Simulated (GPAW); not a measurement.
# CdCl2 (R-3m): changed settings of a GW run in GPAW

Aim: change inputs of a GW run on CdCl2 (R-3m) and see what moves.

Calculated with GPAW 26.7.0; LDA and many-body steps on it, plane waves.

The database entry behind the starting cell has ideal inner coordinates that were not refined, so it need not match the best structure at ambient conditions.

### 1. Starting point

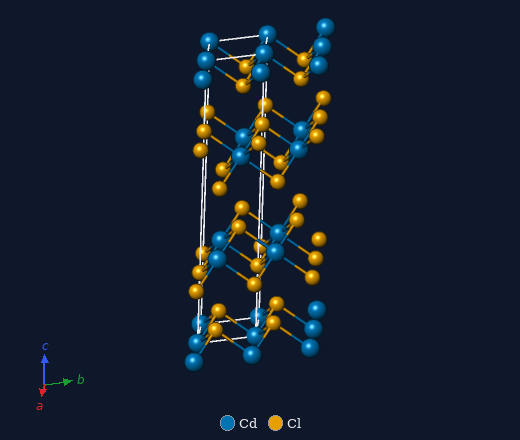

The cell as given, slightly off an axis (cadmium blue, chlorine orange). 2×2×1 cells are drawn. This picture shows the conventional cell, with its axes. Bonds to atoms that aren't drawn are left out. Some periodic images of atoms are drawn too.

Coordinates:

```xyz
3
Lattice="1.9250 1.1114 5.8200 -1.9250 1.1114 5.8200 0.0000 -2.2228 5.8200" Properties=species:S:1:pos:R:3 pbc="T T T"
Cd    0.0000    0.0000    0.0000
Cl    0.0000    0.0000    4.3650
Cl    0.0000    0.0000   13.0950
```

The cell and positions come from the Crystallography Open Database and are kept as given unless a step says otherwise.

### 2. Base

This step: GPAW 26.7.0; G0W0 on LDA, plane waves, PAW.

G0W0 replaces the xc potential by the self-energy, built once from these orbitals. Only a window of levels is corrected, while the sums run over the empty bands that the input names.

run.py

```python
import json
import numpy as np
from gpaw.mpi import world
from gpaw.response.g0w0 import G0W0

gw = G0W0('full.gpw',
    filename='gw',
    kpts=[0, 10],
    bands=(11, 15),
    ecut=39,
    nbands=41,
    integrate_gamma='WS',
    ppa=True)
gw.calculate()
res = {mode: {k: v for k, v in r.items() if k != 'sigma_eskwn'}
       for mode, r in gw.all_results.items()}

if world.rank == 0:
    with open('result.json', 'w') as f:
        json.dump(res, f, default=lambda x: x.tolist())
```

The run is started by

```
$ mpirun -n 4 gpaw python run.py
```

Numbers of over 12 decimals in the logs are rounded to 6 here.

Output:

```text
Using integrator: PointIntegrator
FrequencyGridDescriptor(from 0.000+0.000j to 0.000+27.211j eV, 2 points)
Nonperiodic BCs:  [False False False]
Using integrator: PointIntegrator
FrequencyGridDescriptor(from 0.000+0.000j to 0.000+27.211j eV, 2 points)
Nonperiodic BCs:  [False False False]
  ___  _ _ _
 |   || | | |
 | | || | | |
 |__ ||_____|
 |___|

BZ k-points: Symmetries present (total): 12

  [... matrices ...]
64 k-points: 4 x 4 x 4 Monkhorst-Pack grid + [1/8,1/8,1/8]
13 k-points in the irreducible part of the Brillouin zone
       k-points in crystal coordinates                weights
   0:     0.00000000    0.00000000    0.00000000          1/64
   1:     0.25000000    0.00000000   -0.25000000          6/64
   2:     0.25000000    0.00000000    0.00000000          6/64
   3:     0.25000000    0.25000000   -0.25000000          6/64
   4:     0.25000000    0.25000000    0.00000000          6/64
   5:     0.25000000    0.25000000    0.25000000          2/64
   6:     0.50000000    0.00000000    0.00000000          3/64
   7:     0.50000000    0.25000000   -0.25000000          6/64
   8:     0.50000000    0.25000000    0.00000000         12/64
   9:     0.50000000    0.25000000    0.25000000          6/64
          ...
  12:     0.50000000    0.50000000    0.50000000          1/64

Distributing spins, k-points and bands (1 x 2 x 4) over 4 processes
Number of blocks: 1

Quasi particle states:
k-points (IBZ indices): [0, 10]
Band range: (11, 15)
  [... matrices ...]
Computational parameters:
Plane wave cut-off: 39 eV
Number of bands: 41
Coulomb cutoff: None
Broadening: 0.1 eV

fxc modes: GW
Kernel: RPA
Using Godby-Needs plasmon-pole approximation:
  Fitting energy: i*E0, E0 = 1.000 Hartree
Summing all q:

Calculating screened Coulomb potential
No Coulomb truncation
FrequencyGridDescriptor(from 0.000+0.000j to 0.000+27.211j eV, 2 points)
Removing empty qpoint cache files...

Calculating chi0 body with:
    Ground state adapter containing:
    Number of spins: 1
    Number of kpoints: 64
    Number of irreducible kpoints: 13
    Number of completely occupied states: 13
    Number of partially occupied states: 13
    Occupied states memory: 6.5 M / cpu

    Linear response parametrization:
    q_c: [0.0, 0.0, 0.0]
    Number of frequency points: 2
    Planewave cutoff: 39.0
    Number of bands: 41
    Number of planewaves: 35
    Broadening (eta): 1e-06
    comm.size: 4
    kncomm.size: 4
    blockcomm.size: 1

    Memory estimate of potentially large arrays:
        chi0_wGG: 0.037384 M / cpu
Integrating chi0 body.

Symmetries of q_c:
    Direct symmetries (Uq -> q): 12
    Indirect symmetries (TUq -> q): 0
In total 12 allowed symmetries.

  [... matrices ...]
13 groups of equivalent kpoints. 79.6875% reduction.

Integral kind: response function
Integrating chi0 head and wings.

Symmetries of q_c:
    Direct symmetries (Uq -> q): 12
    Indirect symmetries (TUq -> q): 0
In total 12 allowed symmetries.

  [... matrices ...]
13 groups of equivalent kpoints. 79.6875% reduction.

Integral kind: response function wings

Calculating chi0 body with:
    Ground state adapter containing:
    Number of spins: 1
    Number of kpoints: 64
    Number of irreducible kpoints: 13
    Number of completely occupied states: 13
    Number of partially occupied states: 13
    Occupied states memory: 6.5 M / cpu

    Linear response parametrization:
[... the further q-points ...]

Results:
f:      Occupation numbers
eps:     KS-eigenvalues [eV]
vxc:     KS vxc [eV]
exx:     Exact exchange [eV]
sigma:   Self-energies [eV]
dsigma:  Self-energy derivatives
Z:       Renormalization factors
qp:      QP-energies [eV]

k-point 0 (0): (0.000, 0.000, 0.000)                GW
band       f     eps     vxc     exx   sigma  dsigma       Z      qp
                                                                   GW
  11   1.000   0.936 -19.148 -23.106   3.223  -0.248   0.801   0.347
  12   1.000   0.939 -17.408 -21.298   3.285  -0.257   0.795   0.457
  13   0.000   4.234 -14.026  -9.451  -2.609  -0.188   0.842   5.889
  14   0.000   6.963 -10.472  -5.608  -3.032  -0.180   0.847   8.515

k-point 1 (10): (0.500, 0.500, 0.000)                GW
band       f     eps     vxc     exx   sigma  dsigma       Z      qp
                                                                   GW
  11   1.000   1.071 -19.135 -23.038   3.203  -0.247   0.802   0.510
  12   1.000   1.163 -18.874 -22.845   3.274  -0.250   0.800   0.605
  13   0.000   5.248 -14.222  -9.198  -2.608  -0.192   0.839   7.274
  14   0.000   7.369 -11.006  -6.075  -3.030  -0.181   0.847   8.978
```

Wall time 26 s (4 MPI ranks of Arm Neoverse V1, shared host); peak memory 1.7 GiB.

Numbers from this step:

```yaml
g0w0_gap_on_the_points_computed: 5.283 eV
least_direct_g0w0_gap_on_the_computed_points: 5.432 eV
z_at_the_valence_top: 0.8001
z_at_the_conduction_bottom: 0.8416
starting_gap_on_the_mesh: 3.071 eV
k_of_the_valence_top: 0.5, 0.5, 0
k_of_the_conduction_bottom: 0, 0, 0
```

The gap on the mesh goes from 3.07 eV to 5.28 eV, a correction of +2.21 eV.

### 3. Treatment of q = 0

Edit run.py of step 2 so:

```diff
@@ -9,5 +9,5 @@
     bands=(11, 15),
-    ecut=39,
-    nbands=41,
-    integrate_gamma='WS',
+    ecut=52,
+    nbands=63,
+    integrate_gamma='sphere',
     ppa=True)
```

The run is started by

```
$ mpirun -n 4 gpaw python run.py
```

Output:

```text
Using integrator: PointIntegrator
FrequencyGridDescriptor(from 0.000+0.000j to 0.000+27.211j eV, 2 points)
Nonperiodic BCs:  [False False False]
Using integrator: PointIntegrator
FrequencyGridDescriptor(from 0.000+0.000j to 0.000+27.211j eV, 2 points)
Nonperiodic BCs:  [False False False]
  ___  _ _ _
 |   || | | |
 | | || | | |
 |__ ||_____|
 |___|

BZ k-points: Symmetries present (total): 12

  [... matrices ...]
64 k-points: 4 x 4 x 4 Monkhorst-Pack grid + [1/8,1/8,1/8]
13 k-points in the irreducible part of the Brillouin zone
       k-points in crystal coordinates                weights
   0:     0.00000000    0.00000000    0.00000000          1/64
   1:     0.25000000    0.00000000   -0.25000000          6/64
   2:     0.25000000    0.00000000    0.00000000          6/64
[...]
9:     0.50000000    0.25000000    0.25000000          6/64
          ...
  12:     0.50000000    0.50000000    0.50000000          1/64

Distributing spins, k-points and bands (1 x 2 x 4) over 4 processes
Number of blocks: 1

Quasi particle states:
k-points (IBZ indices): [0, 10]
Band range: (11, 15)
  [... matrices ...]
Computational parameters:
Plane wave cut-off: 52 eV
Number of bands: 63
Coulomb cutoff: None
Broadening: 0.1 eV

fxc modes: GW
Kernel: RPA
Using Godby-Needs plasmon-pole approximation:
  Fitting energy: i*E0, E0 = 1.000 Hartree
Summing all q:

Calculating screened Coulomb potential
No Coulomb truncation
FrequencyGridDescriptor(from 0.000+0.000j to 0.000+27.211j eV, 2 points)
Removing empty qpoint cache files...

Calculating chi0 body with:
    Ground state adapter containing:
    Number of spins: 1
    Number of kpoints: 64
    Number of irreducible kpoints: 13
    Number of completely occupied states: 13
    Number of partially occupied states: 13
[...]
Number of frequency points: 2
    Planewave cutoff: 52.0
    Number of bands: 63
    Number of planewaves: 61
    Broadening (eta): 1e-06
    comm.size: 4
    kncomm.size: 4
    blockcomm.size: 1

    Memory estimate of potentially large arrays:
        chi0_wGG: 0.113556 M / cpu
Integrating chi0 body.

Symmetries of q_c:
    Direct symmetries (Uq -> q): 12
    Indirect symmetries (TUq -> q): 0
In total 12 allowed symmetries.

  [... matrices ...]
13 groups of equivalent kpoints. 79.6875% reduction.

Integral kind: response function
Integrating chi0 head and wings.

Symmetries of q_c:
    Direct symmetries (Uq -> q): 12
    Indirect symmetries (TUq -> q): 0
In total 12 allowed symmetries.

  [... matrices ...]
13 groups of equivalent kpoints. 79.6875% reduction.

Integral kind: response function wings

Calculating chi0 body with:
    Ground state adapter containing:
    Number of spins: 1
    Number of kpoints: 64
    Number of irreducible kpoints: 13
    Number of completely occupied states: 13
    Number of partially occupied states: 13
    Occupied states memory: 6.5 M / cpu

    Linear response parametrization:
[... the further q-points ...]

Results:
f:      Occupation numbers
eps:     KS-eigenvalues [eV]
vxc:     KS vxc [eV]
exx:     Exact exchange [eV]
sigma:   Self-energies [eV]
dsigma:  Self-energy derivatives
Z:       Renormalization factors
qp:      QP-energies [eV]

k-point 0 (0): (0.000, 0.000, 0.000)                GW
band       f     eps     vxc     exx   sigma  dsigma       Z      qp
                                                                   GW
  11   1.000   0.936 -19.148 -23.106   3.090  -0.250   0.800   0.242
  12   1.000   0.939 -17.408 -21.298   3.053  -0.258   0.795   0.273
  13   0.000   4.234 -14.026  -9.451  -2.870  -0.192   0.839   5.665
[...]
k-point 1 (10): (0.500, 0.500, 0.000)                GW
band       f     eps     vxc     exx   sigma  dsigma       Z      qp
                                                                   GW
[...]
13   0.000   5.248 -14.222  -9.198  -2.925  -0.195   0.837   7.005
  14   0.000   7.369 -11.006  -6.075  -3.312  -0.185   0.844   8.734
```

The job ended after 41 s (4 MPI ranks; peak memory 1.7 GiB).

Numbers from this step:

```yaml
g0w0_gap_on_the_points_computed: 5.193 eV
least_direct_g0w0_gap_on_the_computed_points: 5.392 eV
z_at_the_valence_top: 0.7991
z_at_the_conduction_bottom: 0.8390
starting_gap_on_the_mesh: 3.071 eV
k_of_the_valence_top: 0.5, 0.5, 0
k_of_the_conduction_bottom: 0, 0, 0
```

Against G0W0 in GPAW (4×4×4 mesh, 41 bands, screening to 39 eV, Godby-Needs plasmon pole), the gap moves by −0.090 eV.

### 4. Point outside the list

Edit run.py of step 3 so:

```diff
@@ -7,3 +7,3 @@
     filename='gw',
-    kpts=[0, 10],
+    kpts=[18],
     bands=(11, 15),
@@ -11,3 +11,3 @@
     nbands=63,
-    integrate_gamma='sphere',
+    integrate_gamma='WS',
     ppa=True)
```

The run is started by

```
$ mpirun -n 4 gpaw python run.py
```

Output:

```text
Using integrator: PointIntegrator
FrequencyGridDescriptor(from 0.000+0.000j to 0.000+27.211j eV, 2 points)
Nonperiodic BCs:  [False False False]
Using integrator: PointIntegrator
FrequencyGridDescriptor(from 0.000+0.000j to 0.000+27.211j eV, 2 points)
Nonperiodic BCs:  [False False False]
  ___  _ _ _
 |   || | | |
 | | || | | |
 |__ ||_____|
 |___|

--- the script ended with ---
IndexError: index 18 is out of bounds for axis 0 with size 13
```

Run time: 12 s. Hardware: 4 MPI ranks; peak memory 0.69 GiB.

The run stopped with an error after 12 s.

The program's words: IndexError: index 18 is out of bounds for axis 0 with size 13

The fault put into this input: point outside the list.

### 5. The runs together

Times are wall times on 4 MPI ranks of Arm Neoverse V1, shared host, good to a factor of about two.

| run | mesh | bands | screening cutoff (eV) | DFT gap (eV) | gap on the mesh (eV) | direct (eV) | time |
| --- | --- | --- | --- | --- | --- | --- | --- |
| base | 4×4×4 | 41 | 39 | 3.071 | 5.283 | 5.432 | 26 s |
| treatment of q = 0 | 4×4×4 | 63 | 52 | 3.071 | 5.193 | 5.392 | 41 s |

### 6. Summary of results

| Property | Result |
| --- | --- |
| base | 5.283 eV |
| treatment of q = 0 | 5.193 eV |
| known limits | not at the basis limit; d shell near the gap, gap tends to lie low; no spin-orbit coupling |

In words: Treatment of q = 0: −0.090 eV against base (keys changed: ecut_chi, nbands and integrate_gamma; the shift is their joint effect). Bands and cutoff are finite, so the gap is not at the basis limit. The miss can reach some tenths of an eV and take either sign; the mesh is an error of its own. These stock PAW sets were not made for GW. In the G0W0 runs levels were corrected at 2 k points alone, so a gap called «on the mesh» is the least over those, and an edge elsewhere would be missed. A d shell, filled or nearly so, lies near the gap. One-shot GW converges very slowly in bands there, not always from below, and on a semilocal start the gap tends to come out low; starts rich in exact exchange can overshoot instead. The many-body steps are scalar-relativistic: spin-orbit coupling is not in them.

[Paths, hosts, dates, memory and timing lines, banners, echoed tables and standing remarks are left out of the program output.]

[Logs are printed without paths, hosts, clocks, repeated set-up lines and the standing remarks that a program may print on its own settings, such as how far it seeks lower states.]

[Runs of the session that timed out or met a known fault of the program may be left out.]

[Hosts, paths, dates, database ids (printed as entryN), source tags and the programs' standing remarks are cut or masked in the printed files.]
